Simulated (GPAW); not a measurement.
# Real and imaginary parts of ε for KBr

KBr in the cubic space group Fm3̄m; a = 6.600 Å. The response was computed with LDA in GPAW, with local fields in the random-phase approximation (RPA), on a mesh of 14 × 14 × 14 k-points, with Lorentzian lines of 0.20 eV full width, widened afterwards by a Gaussian of 0.35 eV to dampen the ripples of the k-mesh.

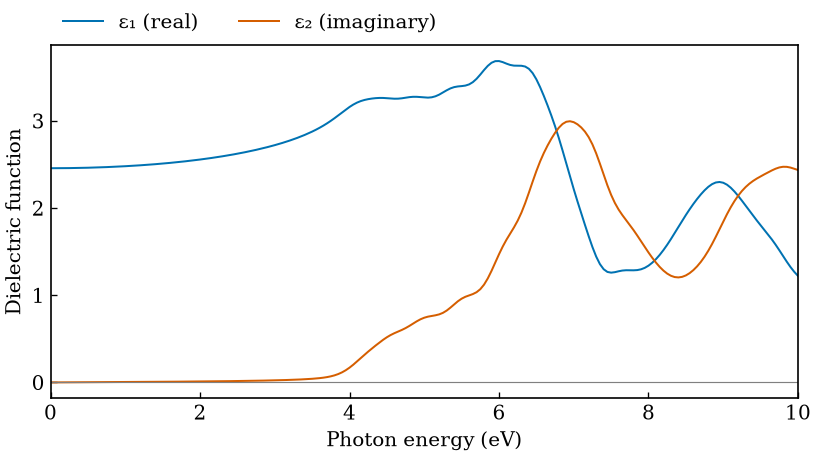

The curve of ε₁ starts from ε∞ = 2.46, which gives a refractive index of 1.57 for light well below the gap. ε₂ is largest at 7.0 eV, where it reaches 3.00. Nowhere in the plot does ε₁ fall below zero. The smallest vertical gap on the mesh is 4.04 eV.

Small bumps, above all near the onset, can be left over from the k-mesh. No excitons are included, and in a crystal with so wide a gap they dominate the measured onset. Since LDA tends to underestimate gaps, a measured spectrum probably starts at higher energy, and what the run absorbs below the true gap is an error of the functional.

Measured cost of this study's runs, whether or not they are used above (GPAW, LDA, KBr, 2 atoms, cutoff 450 eV), all on 1 thread of Intel Xeon Platinum 8375C at 2.90GHz (Ice Lake), shared host:

| run | k-mesh | local-field cutoff | wall time |
| --- | --- | --- | --- |
| SCF | 6×6×6 | – | 4.9 s |
| states at fixed density | 14×14×14 | – | 2.3 min |
| dielectric function | 14×14×14 | 60 eV | 11 s |

Each time is that of one step. Some steps read the files of earlier runs, which need not all be listed here.
